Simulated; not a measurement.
# CH₅ClInN: single points with varied inputs, part 2 of 2

Gaussian basis; the settings change from run to run. The steps go on from the part before.

## 8. PBE0-DH/def2-TZVP

Options: atoms shaken by 0.03 Å.

in.yaml

```yaml
crystal:
  periodic: [false, false, false]
  atoms:
    - {symbol: C, position_ang: [0.668840, 0.507077, -1.031654]}
    - {symbol: N, position_ang: [0.639161, -0.196552, 0.287113]}
    - {symbol: In, position_ang: [-0.940391, -0.645239, 1.281800]}
    - {symbol: Cl, position_ang: [-2.863240, -0.097840, 0.154789]}
    - {symbol: H, position_ang: [1.172807, -0.096160, -1.754466]}
    - {symbol: H, position_ang: [-0.394071, 0.670656, -1.411904]}
    - {symbol: H, position_ang: [1.207318, 1.506536, -1.005912]}
    - {symbol: H, position_ang: [1.568237, -0.291949, 0.625666]}
    - {symbol: H, position_ang: [-1.085815, -1.340514, 2.877784]}
basis:
  gaussian: {orbitals: def2-TZVP}
hamiltonian: {xc: {name: PBE0-DH}}
output: {forces: true}
```

Launch:

```sh
dft run in.yaml --threads 4 --pin off --events-out ev --progress --plain --max-ram 10444MiB
```

The program printed:

```text
Functional definition: PBE0-DH
  name "PBE0-DH"
  cite "Brémond & Adamo, J. Chem. Phys. 135, 024106 (2011) doi:10.1063/1.3604569"
  cite "Perdew, Burke & Ernzerhof, Phys. Rev. Lett. 77, 3865 (1996) doi:10.1103/PhysRevLett.77.3865"
  parameter a = 1/2
  parameter c = 1/8
  exchange = (1 - a)*pbe_x + a*exact_x
  correlation = (1 - c)*pbe_c + c*(mp2_os + mp2_ss)
1346 factors; integrals over basis functions are off by at most 1.1e-3 eV
mean field evaluation 1: about -20288.2754 eV, gradient 5.3e1 eV
mean field evaluation 2: about -20288.3243 eV, gradient 5.3e1 eV
mean field evaluation 4: about -20294.1101 eV, gradient 9.6e0 eV
mean field evaluation 8: about -20294.3070 eV, gradient 5.4e-1 eV
mean field evaluation 16: about -20294.3077 eV, gradient 2.0e-4 eV
mean field -20294.30771133 eV, -745.8020524156 hartree, gradient 6.0e-6 eV, S^2 0.000000; 0 other end points of the search recorded, 0 dependent functions left out
11 core orbitals not correlated: weight in the atoms' cores, before any rotation towards them, 1.000 or more for the frozen orbitals, at most 0.000 for the correlated occupied ones
reference -20294.30773734 eV, -745.8020533713 hartree; 17, 17 occupied and 151, 151 virtual orbitals, 1346 factors
second order -28.33584532 eV of doubles, -0.00000000 eV of singles
the calculation of the forces begins
Total energy: -20297.84971800 eV, -745.9322187599 hartree
Atom 0 at     0.668840     0.507077    -1.031654 Å, force    -1.184762     0.805440     0.899469 eV/Å
Atom 1 at     0.639161    -0.196552     0.287113 Å, force     0.902852     1.455242    -2.410567 eV/Å
Atom 2 at    -0.940391    -0.645239     1.281800 Å, force    -0.809383    -0.694623     1.785521 eV/Å
Atom 3 at    -2.863240    -0.097840     0.154789 Å, force    -0.390214     0.105727    -0.271399 eV/Å
Atom 4 at     1.172807    -0.096160    -1.754466 Å, force     0.351580    -0.463651    -0.588976 eV/Å
Atom 5 at    -0.394071     0.670656    -1.411904 Å, force     1.473062    -0.122979     0.610376 eV/Å
Atom 6 at     1.207318     1.506536    -1.005912 Å, force    -0.767467    -1.098175     0.209159 eV/Å
Atom 7 at     1.568237    -0.291949     0.625666 Å, force     0.373571    -0.218933     0.416365 eV/Å
Atom 8 at    -1.085815    -1.340514     2.877784 Å, force     0.050760     0.231952    -0.649949 eV/Å
Dipole moment:     0.616937    -0.063768     0.143328 e Å
```

Wall time 4.3 s (4 threads of Intel Xeon 6975P-C, shared host); peak memory 0.62 GiB.

Largest force 2.957 eV/Å, dipole 3.06 D.

## 9. wPBEh/def2-mTZVPP

Options: charge +1, multiplicity 2, finite nuclei, relativity set to scalar.

in.yaml

```yaml
crystal:
  periodic: [false, false, false]
  atoms:
    - {symbol: C, position_ang: [0.674218, 0.508034, -1.025377]}
    - {symbol: N, position_ang: [0.658102, -0.131229, 0.270691]}
    - {symbol: In, position_ang: [-0.947045, -0.653778, 1.321458]}
    - {symbol: Cl, position_ang: [-2.862209, -0.068501, 0.109856]}
    - {symbol: H, position_ang: [1.180302, -0.103758, -1.782617]}
    - {symbol: H, position_ang: [-0.347924, 0.672808, -1.371900]}
    - {symbol: H, position_ang: [1.170641, 1.486140, -0.997919]}
    - {symbol: H, position_ang: [1.576195, -0.310832, 0.643631]}
    - {symbol: H, position_ang: [-1.102282, -1.398894, 2.832177]}
basis:
  gaussian: {orbitals: def2-mTZVPP, nuclear_model: gaussian}
total_charge: 1
magnetization: {spin_polarized: true, initial_magnetization: 1}
hamiltonian: {xc: {name: wPBEh}, pseudopotentials: {relativity: scalar}}
output: {forces: true}
```

Same command.

The program printed:

```text
Functional definition: wPBEh
  name "wPBEh"
  cite "Heyd, Scuseria & Ernzerhof, J. Chem. Phys. 118, 8207 (2003) doi:10.1063/1.1564060"
  cite "Krukau, Vydrov, Izmaylov & Scuseria, J. Chem. Phys. 125, 224106 (2006) doi:10.1063/1.2404663"
  cite "Heyd & Scuseria, J. Chem. Phys. 120, 7274 (2004) doi:10.1063/1.1668634"
  cite "Ernzerhof & Perdew, J. Chem. Phys. 109, 3313 (1998) doi:10.1063/1.476928"
  cite "Perdew, Burke & Ernzerhof, Phys. Rev. Lett. 77, 3865 (1996) doi:10.1103/PhysRevLett.77.3865"
  parent pbe
  parameter a = 0.25
  parameter omega = 0.11/bohr
  exchange = wpbe_x - a*pbe_x_sr(omega) + a*exact_x_sr(omega)
  correlation = pbe_c
1308 factors; integrals over basis functions are off by at most 1.2e-3 eV
86 factors; integrals over basis functions are off by at most 3.9e-7 eV
mean field evaluation 1: about -20303.7997 eV, gradient 6.7e1 eV
mean field evaluation 2: about -20119.0054 eV, gradient 1.4e2 eV
mean field evaluation 4: about -20320.6333 eV, gradient 3.5e1 eV
mean field evaluation 8: about -20327.3611 eV, gradient 9.2e-1 eV
mean field evaluation 16: about -20327.3823 eV, gradient 8.0e-4 eV
mean field -20327.38233130 eV, -747.0175222808 hartree, gradient 5.0e-5 eV, S^2 0.755863; 2 other end points of the search recorded, 0 dependent functions left out
the calculation of the forces begins
reference -20327.38237723 eV, -747.0175239686 hartree; 28, 27 occupied and 103, 104 virtual orbitals, 1308 factors
Total energy: -20327.38237723 eV, -747.0175239686 hartree
Relativity: scalar
Atom 0 at     0.674218     0.508034    -1.025377 Å, force    -0.920580    -0.133382     0.252046 eV/Å
Atom 1 at     0.658102    -0.131229     0.270691 Å, force     1.958144     1.257361    -2.531426 eV/Å
Atom 2 at    -0.947045    -0.653778     1.321458 Å, force    -3.410765    -0.873400     1.737629 eV/Å
Atom 3 at    -2.862209    -0.068501     0.109856 Å, force     0.650603    -0.033798     0.078027 eV/Å
Atom 4 at     1.180302    -0.103758    -1.782617 Å, force     0.375610    -0.133348     0.163048 eV/Å
Atom 5 at    -0.347924     0.672808    -1.371900 Å, force    -0.038258    -0.051554     0.106757 eV/Å
Atom 6 at     1.170641     1.486140    -0.997919 Å, force     0.374147    -0.042648     0.205746 eV/Å
Atom 7 at     1.576195    -0.310832     0.643631 Å, force     0.725440    -0.049762     0.104365 eV/Å
Atom 8 at    -1.102282    -1.398894     2.832177 Å, force     0.285659     0.060532    -0.116191 eV/Å
Dipole moment:     1.577332     0.141108    -0.269714 e Å
```

It took 2.8 s on 4 threads of Intel Xeon 6975P-C, shared host; peak memory 0.5 GiB.

Largest force 3.926 eV/Å, ⟨S²⟩ 0.756.

## 10. The runs in one table

```
            level  charge  multiplicity               geometry  functions  energy (eV)    time
   wB97X-V/STO-3G      -1             2  relaxed, point charge         51  -169648.209     2 s
   HF/def2-mTZVPP       0             3                 shaken        131   -20242.273   3.3 s
   r2SCAN0/STO-3G       0             1                relaxed         51  -169664.646  0.85 s
B3LYP5/def2-mTZVP       0             1  relaxed, point charge        111   -20303.794  0.45 s
r2SCAN/def2-mTZVP      -1             2  relaxed, point charge        111   -20310.327   1.9 s
B2PLYP/def2-TZVPD       0             3                 shaken        221   -20323.422    19 s
PBE0-DH/def2-TZVP       0             1                 shaken        179   -20297.850   4.3 s
wPBEh/def2-mTZVPP       1             2                relaxed        131   -20327.382   2.8 s
```

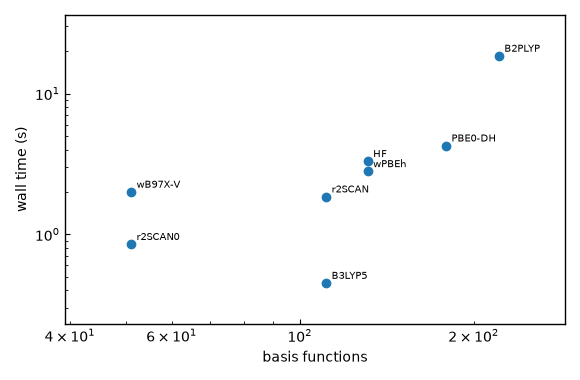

Wall time against the number of basis functions (shared host).

## 11. Summary of results

What follows sums up all 2 parts.

| quantity | value |
| --- | --- |
| runs | 8 |
| quickest | B3LYP5/def2-mTZVP, 0.45 s |
| slowest | B2PLYP/def2-TZVPD, 19 s |

What this shows: The runs differ in state or geometry as well as level, so their energies can't be set against each other. B2PLYP/def2-TZVPD took 41 times as long as B3LYP5/def2-mTZVP. The jobs differ in tasks and options as well as level. At the PBE0-D4/def2-TZVP geometry and in the same state, the sound runs without point charges leave forces up to 5.12 eV/Å (r2SCAN0/STO-3G).
